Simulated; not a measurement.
# Tuning the hybrid under G0W0: SnO2 (Cassiterite)

Aim: G0W0 for SnO2 (Cassiterite) as the exact-exchange fraction of the start is raised.

Calculated with an electronic-structure code; G0W0 on a series of starts, plane waves, PAW.

**The experiments to reproduce.**

- Gap 3.6 eV: experimental gap quoted from earlier work; bulk crystal (quoted in “Study on the Photocatalytic Properties of Flower-Shaped SnO2”, 2022, pmc:9565917).

Most raw output is cut from this account.

In doubt: masses and optical values from hybrid runs of this build are listed as unsure, which bears on the screening that GW takes from such a start.

## 1. The structure

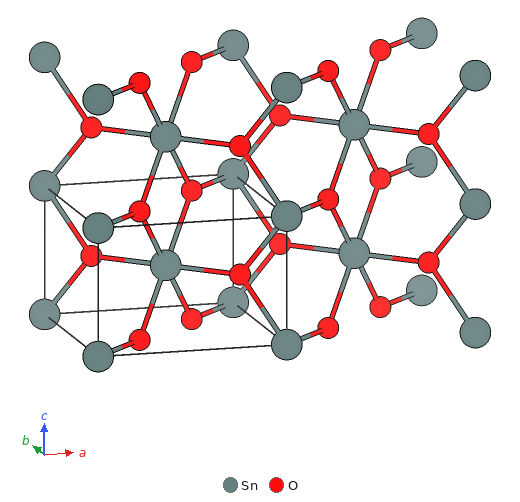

The cell as given, slightly off an axis (tin teal, oxygen red). 2×1×2 cells are drawn. Some periodic images of atoms are drawn too.

The cell and positions come from the Crystallography Open Database and are kept as given unless a step says otherwise. The default PAW set here is soft_2. Its files were made with PBE.

## 2. Start PBE

G0W0 replaces the xc potential by the self-energy, built once from these orbitals. Only a window of levels is corrected, while the sums run over the empty bands that the input names.

This step: G0W0 on PBE, plane waves, PAW.

Contents of input.yaml:

```yaml
crystal:
  lattice:
    - [4.738, 0.0, 0.0]
    - [0.0, 4.738, 0.0]
    - [0.0, 0.0, 3.1865]
  atoms:
    - { symbol: Sn, position: [0.0, 0.0, 0.0] }
    - { symbol: Sn, position: [0.5, 0.5, 0.5] }
    - { symbol: O, position: [0.3071, 0.3071, 0.0] }
    - { symbol: O, position: [0.1929, 0.8071, 0.5] }
    - { symbol: O, position: [0.6929, 0.6929, 0.0] }
    - { symbol: O, position: [0.8071, 0.1929, 0.5] }
kpoints:
  mp_grid: { grid: [4, 4, 4] }
hamiltonian:
  xc: pbe
scf:
  occupations: { method: fixed }
gw:
  n_empty_bands: 298
  ecut_chi: 150.0
  qp_bands: [v2, c2]
  qp_kpoints: band_edges
  screening: { model: contour_deformation }
```

On the command line:

```bash
> dft run input.yaml --threads 2 --pin off --max-ram 92160MiB --backend cuda --events-out ev --progress --plain --runs-dir out --devices 1 --max-vram 13GiB  # rebuilt from the run's record
```

Wall time 11 s (1 × NVIDIA H100 80GB HBM3 (shared by 6 runs) with 2 threads of AMD EPYC 7R13 (Zen 3), shared host); peak memory 1.5 GiB.

Numbers from this step:

```
bands summed                                 : 324
RPA ε∞ on this mesh (eigenvalues)            : 4.457, 4.457, 4.734
plane waves in the screening matrix          : 315
q-points in the mesh                         : 64
G0W0 gap on the mesh                         : 2.783 eV
k of the valence top                         : 0, 0, 0
k of the conduction bottom                   : 0, 0, 0
starting gap on the mesh                     : 1.281 eV
Z at the valence top                         : 0.7501
Z at the conduction bottom                   : 0.8217
least direct G0W0 gap on the computed points : 2.783 eV
```

The gap on the mesh goes from 1.28 eV to 2.78 eV, a correction of +1.50 eV. Between the two edge states, bare exchange in place of the xc potential would open the gap by 10.18 eV, and correlation takes back 8.68 eV.

## 3. Start PBE with 5 % exact exchange

The share of exact exchange in the start is moved, to follow start and result together. These starts are built on PBE, whatever the semilocal base run was.

This step: G0W0 on PBE (exact-exchange fraction 0.05), plane waves, PAW.

input.yaml: that of step 2 with these lines changed.

```diff
@@ -15,3 +15,3 @@
 hamiltonian:
-  xc: pbe
+  xc: { exchange: pbe, correlation: pbe, exx: { coeff: 0.05 } }
 scf:
```

Elapsed: 37 s, on 1 × NVIDIA H100 80GB HBM3 (shared by 6 runs) with 2 threads; peak memory 1.9 GiB.

This step gave:

* bands summed: 324
* RPA ε∞ on this mesh (eigenvalues): 4.053, 4.053, 4.411
* plane waves in the screening matrix: 315
* q-points in the mesh: 64
* G0W0 gap on the mesh: 3.032 eV
* k of the valence top: 0, 0, 0
* k of the conduction bottom: 0, 0, 0
* starting gap on the mesh: 1.757 eV
* Z at the valence top: 0.7626
* Z at the conduction bottom: 0.8319
* least direct G0W0 gap on the computed points: 3.032 eV

Against the run with 4×4×4 mesh, 298 empty bands, screening to 150 eV on PBE, the gap moves by +0.25 eV, while the start moved by +0.48 eV.

## 4. Start PBE with 15 % exact exchange

This step: G0W0 on PBE (exact-exchange fraction 0.15), plane waves, PAW.

input.yaml: that of step 3 with these lines changed.

```diff
@@ -15,3 +15,3 @@
 hamiltonian:
-  xc: { exchange: pbe, correlation: pbe, exx: { coeff: 0.05 } }
+  xc: { exchange: pbe, correlation: pbe, exx: { coeff: 0.15 } }
 scf:
```

It took 32 s on 1 × NVIDIA H100 80GB HBM3 (shared by 6 runs) with 2 threads; peak memory 1.8 GiB.

This step gave:

```
bands summed                                 : 324
RPA ε∞ on this mesh (eigenvalues)            : 3.528, 3.528, 3.907
plane waves in the screening matrix          : 315
G0W0 gap on the mesh                         : 3.485 eV
k of the valence top                         : 0, 0, 0
k of the conduction bottom                   : 0, 0, 0
starting gap on the mesh                     : 2.742 eV
least direct G0W0 gap on the computed points : 3.485 eV
```

Against the run with 4×4×4 mesh, 298 empty bands, screening to 150 eV on PBE with 5 % exact exchange, the gap moves by +0.45 eV, while the start moved by +0.98 eV.

## 5. Start PBE with 30 % exact exchange

This step: G0W0 on PBE (exact-exchange fraction 0.3), plane waves, PAW.

input.yaml: that of step 4 with these lines changed.

```diff
@@ -15,3 +15,3 @@
 hamiltonian:
-  xc: { exchange: pbe, correlation: pbe, exx: { coeff: 0.15 } }
+  xc: { exchange: pbe, correlation: pbe, exx: { coeff: 0.3 } }
 scf:
```

It took 36 s on 1 × NVIDIA H100 80GB HBM3 (shared by 6 runs) with 2 threads; peak memory 1.8 GiB; 41 s of CPU time.

This step gave:

```yaml
bands_summed: 324
rpa_eps_infinity_on_this_mesh_eigenvalues: 3.046, 3.046, 3.374
plane_waves_in_the_screening_matrix: 315
g0w0_gap_on_the_mesh: 4.095 eV
k_of_the_valence_top: 0, 0, 0
k_of_the_conduction_bottom: 0, 0, 0
starting_gap_on_the_mesh: 4.286 eV
least_direct_g0w0_gap_on_the_computed_points: 4.095 eV
```

Against the run with 4×4×4 mesh, 298 empty bands, screening to 150 eV on PBE with 15 % exact exchange, the gap moves by +0.61 eV, while the start moved by +1.54 eV.

## 6. Start PBE with 35 % exact exchange

This step: G0W0 on PBE (exact-exchange fraction 0.35), plane waves, PAW.

input.yaml: that of step 5 with these lines changed.

```diff
@@ -15,3 +15,3 @@
 hamiltonian:
-  xc: { exchange: pbe, correlation: pbe, exx: { coeff: 0.3 } }
+  xc: { exchange: pbe, correlation: pbe, exx: { coeff: 0.35 } }
 scf:
```

The job ended after 53 s (1 × NVIDIA H100 80GB HBM3 (shared by 6 runs) with 2 threads; peak memory 1.8 GiB).

Numbers from this step:

```yaml
bands_summed: 324
rpa_eps_infinity_on_this_mesh_eigenvalues: 2.926, 2.926, 3.236
plane_waves_in_the_screening_matrix: 315
g0w0_gap_on_the_mesh: 4.284 eV
k_of_the_valence_top: 0, 0, 0
k_of_the_conduction_bottom: 0, 0, 0
starting_gap_on_the_mesh: 4.816 eV
least_direct_g0w0_gap_on_the_computed_points: 4.284 eV
```

Against the run with 4×4×4 mesh, 298 empty bands, screening to 150 eV on PBE with 30 % exact exchange, the gap moves by +0.19 eV, while the start moved by +0.53 eV.

## 7. Start PBE with 40 % exact exchange

This step: G0W0 on PBE (exact-exchange fraction 0.4), plane waves, PAW.

input.yaml: that of step 6 with these lines changed.

```diff
@@ -15,3 +15,3 @@
 hamiltonian:
-  xc: { exchange: pbe, correlation: pbe, exx: { coeff: 0.35 } }
+  xc: { exchange: pbe, correlation: pbe, exx: { coeff: 0.4 } }
 scf:
```

Elapsed: 52 s, on 1 × NVIDIA H100 80GB HBM3 (shared by 6 runs) with 2 threads; peak memory 1.8 GiB.

This step gave:

| Item | Value |
| --- | --- |
| bands summed | 324 |
| RPA ε∞ on this mesh (eigenvalues) | 2.821, 2.821, 3.111 |
| plane waves in the screening matrix | 315 |
| G0W0 gap on the mesh | 4.467 eV |
| k of the valence top | 0, 0, 0 |
| k of the conduction bottom | 0, 0, 0 |
| starting gap on the mesh | 5.352 eV |
| least direct G0W0 gap on the computed points | 4.467 eV |

Against the run with 4×4×4 mesh, 298 empty bands, screening to 150 eV on PBE with 35 % exact exchange, the gap moves by +0.18 eV, while the start moved by +0.54 eV.

## 8. Start Hartree-Fock

This step: G0W0 on Hartree-Fock, plane waves, PAW.

input.yaml: that of step 7 with these lines changed.

```diff
@@ -15,3 +15,3 @@
 hamiltonian:
-  xc: { exchange: pbe, correlation: pbe, exx: { coeff: 0.4 } }
+  xc: hf
 scf:
```

Run time: 37 s. Hardware: 1 × NVIDIA H100 80GB HBM3 (shared by 6 runs) with 2 threads; peak memory 1.8 GiB; 42 s of CPU time.

Numbers from this step:

```yaml
bands_summed: 324
rpa_eps_infinity_on_this_mesh_eigenvalues: 2.074, 2.074, 2.223
plane_waves_in_the_screening_matrix: 315
g0w0_gap_on_the_mesh: 6.162 eV
k_of_the_valence_top: 0, 0, 0
k_of_the_conduction_bottom: 0, 0, 0
starting_gap_on_the_mesh: 12.27 eV
least_direct_g0w0_gap_on_the_computed_points: 6.162 eV
```

Against the run with 4×4×4 mesh, 298 empty bands, screening to 150 eV on PBE with 40 % exact exchange, the gap moves by +1.70 eV, while the start moved by +6.91 eV.

## 9. The series

All with 4×4×4 mesh, 298 empty bands, screening to 150 eV. The hybrids mix exact exchange into PBE; the row at zero is PBE, and that at one is Hartree-Fock, without correlation. Times are wall times on 1 × NVIDIA H100 80GB HBM3 (shared by 6 runs) with 2 threads of AMD EPYC 7R13 (Zen 3), shared host, good to a factor of about two.

```csv
exact-exchange fraction,starting gap (eV),G0W0 gap (eV),shift (eV),mean RPA ε∞,time
0,1.28,2.78,+1.50,4.55,11 s
0.05,1.76,3.03,+1.28,4.17,37 s
0.15,2.74,3.49,+0.74,3.65,32 s
0.3,4.29,4.09,−0.19,3.16,36 s
0.35,4.82,4.28,−0.53,3.03,53 s
0.4,5.35,4.47,−0.89,2.92,52 s
1,12.27,6.16,−6.10,2.12,37 s
```

The parts of the quasiparticle energy at the two band edges (eV; QP = start + Σx + Σc − Vxc):

```csv
run,edge,start,Σx,Σc,Vxc,Z,QP
PBE,valence top,9.53,-27.18,5.17,-21.14,0.75,8.67
PBE,conduction bottom,10.81,-14.43,-3.51,-18.58,0.82,11.45
Hartree-Fock,valence top,3.75,-27.19,3.18,-27.18,0.88,6.92
Hartree-Fock,conduction bottom,16.09,-11.69,-3.05,-11.72,0.92,13.08
```

For a hybrid start, Vxc holds its share of exact exchange. Where G0W0 reorders the edges (Hartree-Fock), the two states listed lie further apart at the start than the starting gap.

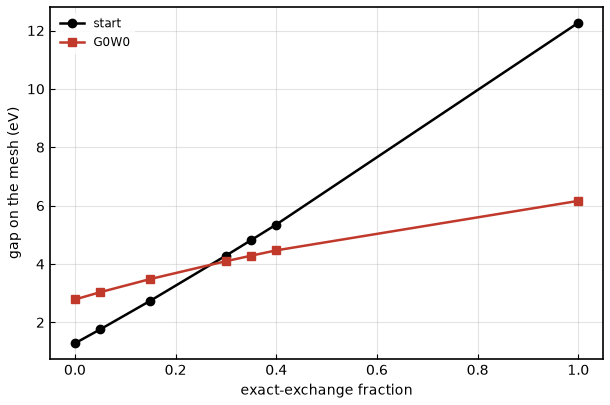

Starting and G0W0 gaps against the exact-exchange fraction.

## 10. Summary of results

| Quantity | Value |
| --- | --- |
| PBE | start 1.28 eV, G0W0 2.78 eV |
| PBE with 5 % exact exchange | start 1.76 eV, G0W0 3.03 eV |
| PBE with 15 % exact exchange | start 2.74 eV, G0W0 3.49 eV |
| PBE with 30 % exact exchange | start 4.29 eV, G0W0 4.09 eV |
| PBE with 35 % exact exchange | start 4.82 eV, G0W0 4.28 eV |
| PBE with 40 % exact exchange | start 5.35 eV, G0W0 4.47 eV |
| Hartree-Fock | start 12.27 eV, G0W0 6.16 eV |
| known limits | not at the basis limit; no spin-orbit coupling; coarse k mesh |

From 0 to 1 the starting gap changes by +10.98 eV and the G0W0 gap by +3.38 eV, while the mean ε∞ goes from 4.55 to 2.12. The correction changes sign near 0.27, where start and G0W0 agree at about 3.97 eV; one over ε∞ there is 0.31. Against experiment, by G0W0@PBE: the gap of 2.78 eV lies −0.82 eV from the measured 3.6 eV (kind not stated, quoted 2022). The fundamental gap at the top of the series is 6.16 eV. These are gaps on a coarse mesh. The calculation has static nuclei and no excitons; a measured gap holds zero-point and thermal motion, which mostly lowers it. Against the values above the computed gap that would widen the miss. Too strong a screening could explain it: the start's gap is only 1.28 eV, the mesh is coarse, and one shot does not repair that. Bands and cutoff are finite, so the gap is not at the basis limit. The miss can reach some tenths of an eV and take either sign; the mesh is an error of its own. The 4×4×4 mesh is coarse for this cell (its supercell is 13 Å along the shortest edge). The RPA ε∞ on it, from the PBE start, is 4.46 and 4.73; such meshes misread the long-range screening, most where the gap is narrow. The program warns that the mesh is coarse for exact exchange, which bears on the hybrid start's gap. The many-body steps are scalar-relativistic: spin-orbit coupling is not in them.

[Paths, hosts, dates, memory and timing lines, banners, echoed tables and standing remarks are left out of the program output.]

[Logs are printed without paths, hosts, clocks, repeated set-up lines and the standing remarks that a program may print on its own settings, such as how far it seeks lower states.]

[Runs of the session that timed out or met a known fault of the program may be left out.]

[Cells called generated may have been cut or substituted from an entry of the Crystallography Open Database or the Materials Project.]

[Hosts, paths, dates, database ids (printed as entryN), source tags and the programs' standing remarks are cut or masked in the printed files.]
